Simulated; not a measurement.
# Dielectric-response calculation, with input and output: MgS

MgS (Fm-3m, 2 atoms in the cell), computed with DFT, PBE, plane-wave PAW, default files, scalar-relativistic, no spin polarisation.

The structure derives from a Materials Project entry. It belongs to a series of runs on one base structure; here: electronic dielectric tensor.

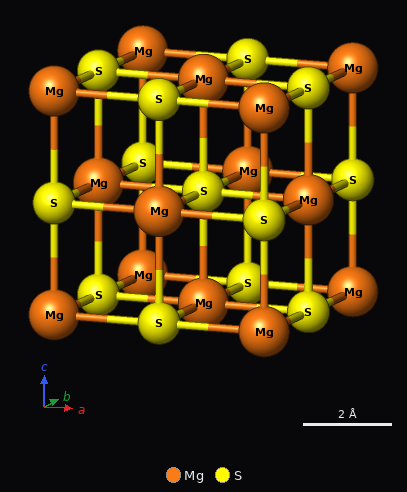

Figure 1. The structure as given in the input (ball-and-stick view of the cell 4 times as large as that of the calculation, set on its symmetry axes, seen slightly off an axis). Near neighbours in the crystal (not all of them lie inside the picture): Mg has 6 S at 2.60 Å; S has 6 Mg at 2.60 Å.

Key numbers:

| quantity | value |
| --- | --- |
| outcome | converged |
| space group (tolerance 0.01 Å) | Fm-3m (225) |
| electrons treated | 16 |
| free energy | −2828.7477 eV |
| Fermi energy | 6.352 eV |
| gap on the k-point mesh | 2.91 eV |
| largest force (length of the vector) | under 0.001 eV/Å |
| ε∞ (xx, yy, zz) | 5.40, 5.40, 5.40 |
| Born charges (mean of the diagonal) | Mg1 (2.33 e); S2 (−2.33 e) |
| hardware | 1 thread of Intel Xeon (Sapphire Rapids), 192 GiB of memory available, shared host |
| wall time | 12 s |
| peak memory | 0.37 GiB |

Input file:
```yaml
crystal:
  lattice:
    - [0.0, 2.6043975556, 2.6043975556]
    - [2.6043975556, 0.0, 2.6043975556]
    - [2.6043975556, 2.6043975556, 0.0]
  atoms:
    - { symbol: Mg, position: [0.0, 0.0, 0.0] }
    - { symbol: S, position: [0.5, 0.5, 0.5] }
kpoints:
  mp_grid: { grid: [9, 9, 9] }
scf:
  occupations: { method: fixed }
hamiltonian:
  xc: pbe
  pseudopotentials: { kind: paw }
output:
  forces: true
dielectric:
  field_mesh: kpoints
```

Launch command:
```bash
dft run input.yaml --threads 1 --pin off --max-ram 2560MiB --backend cpu --events-out ev --progress --plain --runs-dir out
```

The program's output:
```
Engine: dft, x86_64-unknown-linux-gnu
Pseudopotentials: kind: paw
Pseudopotential: Mg, paw, valence charge 10, recommended cutoff 420 eV (normal), Mg.paw
Pseudopotential: S, paw, valence charge 6, recommended cutoff 420 eV (normal), S.paw
Functional definition: PBE
  parameter kappa = 0.804
  parameter beta = 0.06672455060314922
  exchange = pbe_x(kappa = kappa, mu = beta*pi^2/3)
  correlation = pbe_c(beta = beta)
Crystal: 2 atoms, lattice volume = 35.331 Å³
Basis set: ecut = 420 eV, 701 PW (Γ), exchange–correlation on 50×50×50 points (8 copies of the dense FFT grid, shifted against one another)
Bands: 12, of which v1, the nominal top of the filled ones, is band 8 counted from 1 (7 counted from 0)
Symmetry: 48 space group operations
k-points: 75 of 729 (irreducible under 8 space group operations, time reversal used)
Non-local potential: Mg, projectors of the file, l = 0: 3, l = 1: 2, l = 2: 1
Non-local potential: S, projectors of the file, l = 0: 2, l = 1: 2, l = 2: 2
PAW form: soft (Blöchl's): semilocal exchange-correlation on the pseudo side does not see the compensation charge
PAW one-centre angular grid: Mg, 110 points (default); XC on 64 Gauss nodes
PAW one-centre angular grid: S, 110 points (default); XC on 64 Gauss nodes
Initial density: superposition of atomic densities (neutral atoms: chi_scale 0, normalization atom), corrected by the library's trained network
Initial wavefunctions: pseudopotential atomic-orbital guess
Functional: x = pbe(κ = 0.804, μ = 0.2195149727645171), c = pbe(β = 0.06672455060314922)
SCF iter   1: F=—  HF=-2828.747899 eV  |F-HF|=—  |Δ(HF+E_count)|=         —  Δρ=4.16e-4  dr2=4.43e-5  ethr=1.77e-3  ⟨swp⟩=5.6  Hψ=4887  notcnv=0  defer=136
preconditioner: auto → none  [insulator: Δε(μ)=2.905 eV  Ē_g=11.731 eV  n_scr=8 (ndim 8)  ℏωp=17.7 eV  f_vac=0.000  ε∞_Penn≈3.3]
SCF iter   2: F=—  HF=-2828.747683 eV  |F-HF|=—  |Δ(HF+E_count)|=   2.16e-4  Δρ=3.15e-4  dr2=4.61e-5  ethr=2.77e-7  ⟨swp⟩=3.0  Hψ=2376  notcnv=0  defer=145
SCF iter   3: F=—  HF=-2828.747702 eV  |F-HF|=—  |Δ(HF+E_count)|=   1.85e-5  Δρ=1.50e-4  dr2=8.44e-6  ethr=2.77e-7  ⟨swp⟩=2.0  Hψ=1199  notcnv=0  defer=142
SCF iter   4: F=—  HF=-2828.747704 eV  |F-HF|=—  |Δ(HF+E_count)|=   2.14e-6  Δρ=7.43e-5  dr2=2.81e-6  ethr=5.28e-8  ⟨swp⟩=1.8  Hψ=1148  notcnv=0  defer=2
SCF iter   5: F=—  HF=-2828.747703 eV  |F-HF|=—  |Δ(HF+E_count)|=   7.75e-7  Δρ=3.09e-5  dr2=5.41e-7  ethr=1.75e-8  ⟨swp⟩=2.0  Hψ=1137  notcnv=0
SCF iter   6: F=—  HF=-2828.747702 eV  |F-HF|=—  |Δ(HF+E_count)|=   6.40e-7  Δρ=8.22e-6  dr2=3.90e-8  ethr=3.38e-9  ⟨swp⟩=2.0  Hψ=1100  notcnv=0
SCF iter   7: F=—  HF=-2828.747702 eV  |F-HF|=—  |Δ(HF+E_count)|=   1.29e-8  Δρ=1.63e-6  dr2=1.57e-9  ethr=2.44e-10  ⟨swp⟩=2.0  Hψ=1154  notcnv=0
SCF iter   8: F=-2828.747702 eV  HF=-2828.747702 eV  |F-HF|=2.82e-11  |Δ(HF+E_count)|=  4.99e-10  Δρ=2.55e-7  dr2=3.94e-11  ethr=1.00e-12  ⟨swp⟩=4.3  Hψ=4396  notcnv=0
SCF 1 converged in 8 iterations: F = -2828.747702 eV  dr2 = 3.94e-11
  greatest PAW one-centre occupation: 1.000 electrons in one spin orbital (limit 2), on the Mg atom at site 0 (counted from 0), in its partial waves of l = 0
```

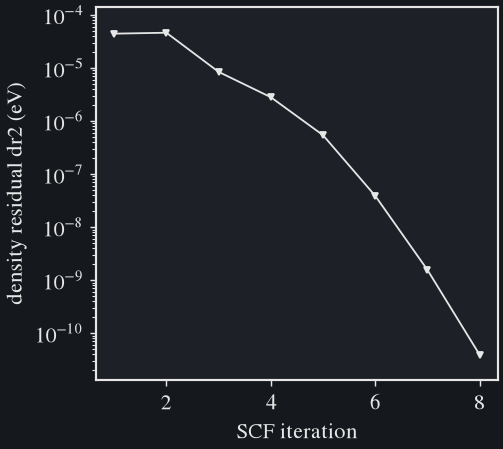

Figure 2. Convergence of the self-consistent field: density residual dr2 against the SCF iteration. The residual falls almost steadily, with no more than small rises.

```
NSCF: frozen V_eff on 5 k-points
DFPT response loops at Γ: preconditioner auto → none (the input reference at scf.mixing.eps_inf says where Resta's filter doesn't serve); β = 0.50; Broyden in place of MSR1
SCF converged after 8 iterations
Free energy (F): -2828.747702 eV
Harris-Foulkes:  -2828.747702 eV  (|F-HF|=2.82e-11)
Internal energy: -2828.747702 eV  (E = F + TS)
E sigma→0 (E₀):  -2828.747702 eV
Fermi energy:    6.352257 eV
--- Per-component energies (eV) ---
  E_band       = -332.382275
  E_kinetic    = 185.204011
  E_local      = -1667.503767  (includes V_loc(G=0)·N_el)
  E_nonlocal   = 123.406739
  E_hartree    = 593.578728
  E_xc         = -127.708472
  E_vxc        = -126.987658  (∫ρ·V_xc dr)
  E_paw        = -893.086031  (= ΣΔE_a)
  E_vpaw       = -33.659046  (= ΣTr[D̂ρ^β])
  E_aug_tail   = -0.000002  (compensation charges beyond the density's cutoff)
  E_ewald      = -1042.638908
  E_smearing   = -0.000000  (= −TS)
  E_closure    = 0.000000  (closes the sum)
  Σ components = -2828.747702   (vs F -2828.747702, Δ=0.00e0)
--- Forces (eV/Å), atoms counted from 1 ---
  atom   1  Mg    -0.00000000     0.00000000    -0.00000000
  atom   2  S      0.00000000    -0.00000000    -0.00000000
  max |Σ_I F_I| component: 5.33e-30 eV/Å
--- Band table (eV; the first three rows and the last of 75) ---
  k-point 0: bands = ["-68.3731", "-35.1248", "-35.1248", "-35.1248", "-6.2956", "6.3523", "6.3523", "6.3523", "10.0496", "14.2708", "14.2708", "14.2708"]
  k-point 1: bands = ["-68.3731", "-35.1255", "-35.1249", "-35.1249", "-6.1756", "5.4909", "6.2716", "6.2716", "10.7305", "13.9888", "14.4835", "14.4835"]
  k-point 2: bands = ["-68.3730", "-35.1274", "-35.1251", "-35.1251", "-5.8428", "3.9410", "6.0840", "6.0840", "11.3120", "14.3068", "14.3068", "14.3317"]
  k-point 74: bands = ["-68.3727", "-35.1292", "-35.1285", "-35.1270", "-4.6197", "2.8327", "3.3986", "4.2536", "11.5231", "13.7126", "14.0287", "15.4437"]
--- Dielectric response (ions clamped): 1 representative field direction + reference, on 75 of 729 k-points (Σ response iterations 7) ---
  k mesh reduced under 8 symmetry operations, with k and −k counted as one. Each operation leaves every solved perturbation unchanged. A smaller set is not considered because the run solves the response to a homogeneous field
  ε∞ (high-frequency dielectric tensor):
        5.404366    -0.000000     0.000000
        0.000000     5.404366    -0.000000
        0.000000    -0.000000     5.404366
  Born effective charges Z* (e; rows j = field, columns β = displacement):
    site 0:
         2.33418    0.00000   -0.00000
        -0.00000    2.33418   -0.00000
         0.00000   -0.00000    2.33418
    site 1:
        -2.33418   -0.00000    0.00000
         0.00000   -2.33418    0.00000
         0.00000    0.00000   -2.33418
  Z* charge neutrality: 5.692e-6 e pre-enforcement
  k-mesh period / interband length: 33.1 Å / 2.00 Å = 16.59 at k = (0.0000, 0.0000, 0.0000), direct gap 3.697 eV — 14 or more, which is no proof of convergence
```

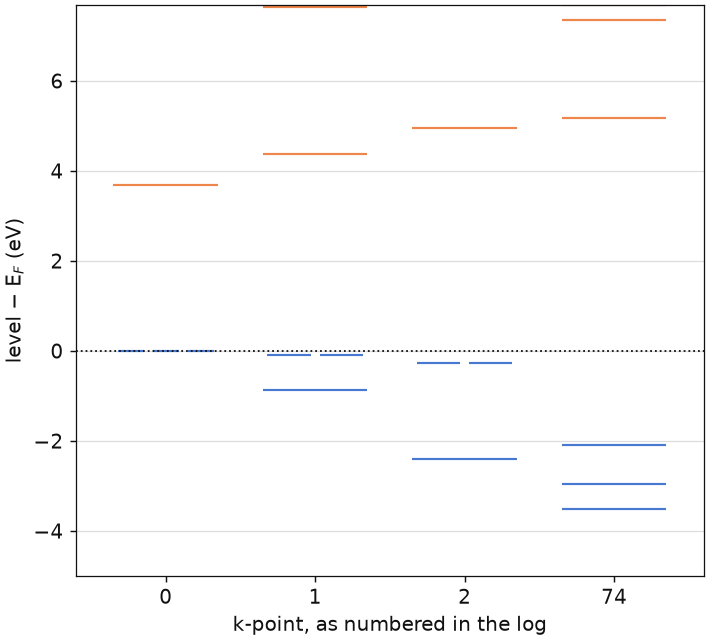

Figure 3. Kohn–Sham levels near the Fermi level (dotted) at the few k-points that the log prints; levels within 0.02 eV of each other stand side by side. Among these points the highest filled and lowest empty levels are 3.70 eV apart; the gap on the full mesh, 2.91 eV, has an edge at a point that isn't printed.
